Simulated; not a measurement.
# The substitutional impurity P_F in LiF (Fm-3m) at charge −2, part 2 of 2

One charge state (−2) of a substitutional impurity in LiF (Fm-3m), run in a cell of 54 host atoms with 1 F taken out and 1 P put in.

Plane-wave PAW DFT, PBEsol; relaxation and single points of a defect supercell at fixed charge in a uniform background.

So far: The structure; Geometry, PBEsol.

### 3. Single point on the relaxed structure

Level of this step: plane-wave PAW DFT, PBEsol; single point of a charged defect supercell on the structure relaxed with PBEsol; PAW set soft_1.

Defect states can disperse in a cell of this size, so the energy is taken again at a 2×2×2 shifted mesh, on the relaxed structure. This run also reports how far each state near the gap is spread.

The sampling is now a 2×2×2 shifted mesh.

Input file qm2.point/input.yaml:

```yaml
crystal:
  checkpoint: "../qm2.relax.run"
  host: checkpoint
total_charge: -2
basis:
  ecutwfc: 420
  xc_grid: 2
hamiltonian:
  xc: pbesol
  pseudopotentials: { kind: paw, paw: { folder: soft_1 }, xc_functional: pbe }
kpoints:
  mp_grid: { grid: [2, 2, 2], shift: [0.5, 0.5, 0.5] }
scf:
  occupations: { method: fermi_dirac, width: 0.01 }
  max_iter: 100
output:
  forces: true
  eigenvalues: true
  charged_corrections:
    epsilon: 2.09
    static_epsilon: 9.46
    defect_position: [0.5, 0.5, 0.5]
  eigenstates: { localisation: true }
  populations: true
checkpoint:
  read: "../qm2.relax.run"
  write: "../qm2.point.run"
  compress: false
  write_wavefunctions: false
  write_every: 100000
```

Started as:

```console
$ dft run input.yaml --threads 4 --pin off --max-ram 7536MiB --backend cpu --events-out ev --progress --plain --runs-dir out
```

Numbers of over 12 decimals in the logs are rounded to 6 here.

Log:

```text
[...]
crystal.checkpoint: the structure is that of <dir>, a `relax` run, at its step 9: its result, under pbesol at a charge of -2 e; 54 atoms read, 0 with a starting moment; crystal.structure_sha256 for this input is
[...]
Crystal: 54 atoms, lattice volume = 434.138 Å³
Basis set: ecut = 420 eV, 8441 PW (Γ), exchange–correlation on 120×120×120 points (8 copies of the dense FFT grid, shifted against one another)
Bands: 189, of which v1, the nominal top of the filled ones, is band 135 counted from 1 (134 counted from 0)
Symmetry: 1 space group operations
[...]
k-points: 4 of 8 (time reversal used)
[...]
Stability of the state it starts from, as read at its close in the unpolarized treatment: not read negative (Ritz values of 1 − χ₀K, real part plus size of imaginary part, from 1.0 to 1.6, by its mixing steps under no symmetry)
[...]
iter 1 solved again at ethr=1.47e-6 eV; its pass at ethr=3.10e-3 eV (dr2=3.98e-3 eV) is discarded
[...]
SCF iter   6: F=-27095.418569 eV  HF=-27095.418569 eV  |F-HF|=2.51e-8  |Δ(HF+E_count)|=   1.06e-7  Δρ=4.60e-6  dr2=5.56e-8  ethr=3.70e-11  ⟨swp⟩=14.0  Hψ=4356  notcnv=0
SCF 1 converged in 6 iterations: F = -27095.418569 eV  dr2 = 5.56e-8
[...]
SCF converged after 6 iterations
Free energy (F): -27095.418569 eV
[...]
Internal energy: -27095.418569 eV  (E = F + TS)
E sigma→0 (E₀):  -27095.418569 eV
Fermi energy:    8.617012 eV
[...]
--- Forces (eV/Å), atoms counted from 1 ---
  atom   1  Li    -0.00098042    -0.00106693     0.00060312
  atom   2  F      0.00160116     0.00708102    -0.00281985
  [... 18 atoms left out ...]
  atom  21  Li     0.01377053     0.00196468     0.00982083
  [... 2 atoms left out ...]
  atom  24  F      0.00434287     0.00932209    -0.00910735
  [... 3 atoms left out ...]
  atom  28  P     -0.00396274     0.03931291    -0.04950791
  atom  29  Li    -0.00081249    -0.00568517    -0.00023767
  [... 3 atoms left out ...]
  atom  33  Li    -0.01314987    -0.00756777    -0.00159686
  [... 1 atom left out ...]
  atom  35  Li     0.00581119     0.00331484     0.00830930
  [... 9 atoms left out ...]
  atom  45  Li    -0.00473694    -0.00499652    -0.00402847
  [... 1 atom left out ...]
  atom  47  Li     0.00388896     0.00387522     0.00389718
  [... 1 atom left out ...]
  atom  49  Li    -0.01596744    -0.01615586    -0.00387395
  [... 1 atom left out ...]
  atom  51  Li    -0.00306377    -0.00620737    -0.00112099
  [... 3 atoms left out ...]
  max |Σ_I F_I| component: 2.79e-5 eV/Å
--- Charged-cell corrections in eV (Makov–Payne, q = -2.000 e, ε = 2.090 of the electrons, 9.460 with the ions) ---
[...]
E_corr1          = +5.256127  (monopole, q²α_M/2εL)
  F Makov-Payne    = n/a  (the rows are of the electrons' constant alone; dft place-levels tells what screens the charge)
[...]
--- Band table (eV) ---
[...]
[... further k-points left out ...]
--- Löwdin populations: 54 sites ---
  site symbol       q [e]
     0     Li      2.2250
     1      F      7.7279
  [... 18 atoms left out ...]
    20     Li      2.2458
  [... 2 atoms left out ...]
    23      F      7.7293
  [... 3 atoms left out ...]
    27      P      6.8238
    28     Li      2.2718
  [... 3 atoms left out ...]
    32     Li      2.2827
  [... 1 atom left out ...]
    34     Li      2.2802
  [... 9 atoms left out ...]
    44     Li      2.2746
  [... 1 atom left out ...]
    46     Li      2.2718
  [... 1 atom left out ...]
    48     Li      2.2502
  [... 1 atom left out ...]
    50     Li      2.2831
  [... 3 atoms left out ...]
  spilling = 0.006601 (of n_electrons = 270.000000)
```

It took 24 s on 4 threads of Arm Neoverse V1, shared host; peak memory 1.7 GiB.

Under PBEsol at a 2×2×2 shifted mesh the largest force component on this structure is 0.05 eV/Å.

States next to the filling edge at the first k-point, on the run's own zero (eigenstates.tsv). The participation number counts the atoms that a state is spread over, of 54; bands count from 0.

```csv
spin,band,energy (eV),occupation,participation,largest share on,share
both,129,1.200,2.00,11.0,F32,0.19
both,130,1.228,2.00,10.5,F32,0.18
both,131,1.274,2.00,8.1,F32,0.26
both,132,6.666,2.00,4.1,P28,0.47
both,133,6.747,2.00,3.9,P28,0.48
both,134,6.820,2.00,3.9,P28,0.48
both,135,10.414,0.00,48.8,F18,0.03
both,136,11.389,0.00,45.1,F4,0.04
both,137,11.630,0.00,38.8,Li51,0.06
both,138,11.805,0.00,47.1,F16,0.04
both,139,11.871,0.00,47.3,Li33,0.04
```

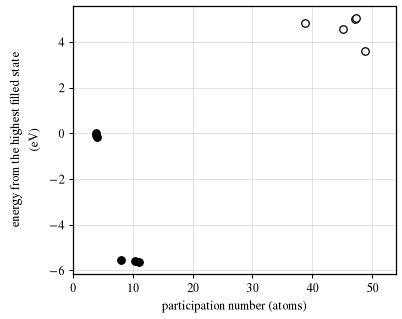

States next to the filling edge at the first k-point: energy against spread. Filled marks are occupied, open marks empty.

Under PBEsol at the first k-point of a 2×2×2 shifted mesh, the highest filled state is spread over 4 of 54 atoms, and the lowest empty one, 3.59 eV above it, is spread over 49 of 54 atoms.

Löwdin populations of the atoms near the centre, and their excess over far atoms of the same element, which can also hold differences between inequivalent host sites (the log counts sites from 0):

```csv
atom,distance from the centre (Å),electrons,excess
P28,0.35,6.824,-
Li29,1.98,2.272,0.046
Li47,1.99,2.272,0.046
Li45,2.13,2.275,0.049
Li35,2.15,2.280,0.055
Li33,2.33,2.283,0.057
Li51,2.34,2.283,0.057
Li49,2.65,2.250,0.025
```

From the caveats of place-levels on the PBEsol run of this state at a 2×2×2 shifted mesh, each cut to its opening words:

- charge −2: it parts from the run that its charge is read beside by 2 carriers, of which the mean alone is read, by its potential at epsilon 2.09, taken for that of held [...]
- charge −2: its alignment with the host at atomic sites is doubtful: the cell is too small to show whether the defect's potential has decayed: take a larger one
- charge −2: the far atoms show a dipole or second moment of the defect's charge, for which the correction takes or leaves out 0.531 eV: further moments aren't read, and [...]

### 4. What came out

```yaml
charge: −2
total_moment: none, the run has no spin polarisation
energy_gained_in_the_first_finished_relaxation_of_this_state_as_set_up: 3.50 eV, from the randomly displaced start
largest_displacement_from_the_ideal_sites: 0.83 Å
neighbours_of_p28: Li 2.15, Li 2.15, Li 2.20, Li 2.20, Li 2.24, Li 2.25 Å
correction_by_place_levels_image_charge_and_alignment_pbesol: 0.55 eV
move_of_p28_off_its_site: 0.35 Å
highest_filled_state_at_the_first_k_point: spread over 4 of 54 atoms
lowest_empty_state_at_the_first_k_point: 3.59 eV above it, spread over 49 of 54 atoms
```

What this shows: At charge −2 the cell relaxes by 3.50 eV from its start (a figure that depends in part on that start) in its first finished relaxation; after the last one (PBEsol) atoms stand up to 0.83 Å from the ideal sites; at the first k-point the highest filled state is spread over 4 of 54 atoms and the lowest empty one lies 3.59 eV above it. place-levels (PBEsol) holds charge −2 at 0 μB, and puts (−1/−2) at 6.43 eV above the valence top, with a gap of 9.06 eV. The energy fell by 3.502 eV from the randomly displaced start; against the sites as typed, Li49 ends farthest off, by 0.83 Å, once the mean shift is taken out. Against a neutral run at the same places, place-levels reads the difference in charge as narrow (0.94 Å where it is widest against the cell, wide from 1.20 Å); the carrier so read can be that of either run. Limits: the images are only 8.5 Å apart; PBEsol makes the gap too small and tends to spread out bound carriers.

[Logs are printed without paths, hosts, clocks, repeated set-up lines and the standing remarks that a program may print on its own settings, such as how far it seeks lower states.]

[Hosts, paths, dates, database ids (printed as entryN), source tags and the programs' standing remarks are cut or masked in the printed files.]

[A defect's name tells the site on which it was built; relaxed atoms can leave that site.]

[For some hosts the program warned that the k-mesh of the response run may be too coarse for force constants and the static dielectric constant; such warnings are not shown here.]
